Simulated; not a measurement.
# B vacancy in MgB₂C₂: how the atoms around it move

A B vacancy in MgB₂C₂, a crystal with space group Pnnm: charge state −1, in a supercell of 79 atoms. The atoms were relaxed with PBEsol.

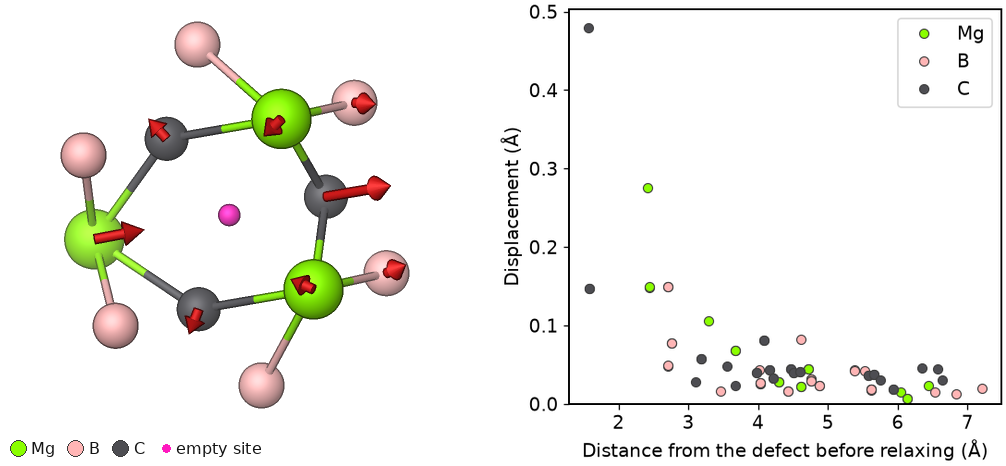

Left: the surroundings of the defect before relaxing, with arrows 3 times as long as the displacements. Right: how far each atom moves.

The nearest neighbours of the empty site are three C. Their distance from it grows from 1.58 to 1.80 Å on average. They don't all do so alike: afterwards they lie between 1.73 and 1.93 Å away. The largest displacement is 0.48 Å; beyond 4.3 Å, half the shortest distance between a defect and its periodic image, no atom moves by more than 0.09 Å.

Cost of the run (relaxation of atoms, PBEsol, Mg16B31C32, 79 atoms, charge -1, k-mesh 1×1×1, cutoff 420 eV): 31 s of wall time on 4 threads of Arm Neoverse V2, shared host.
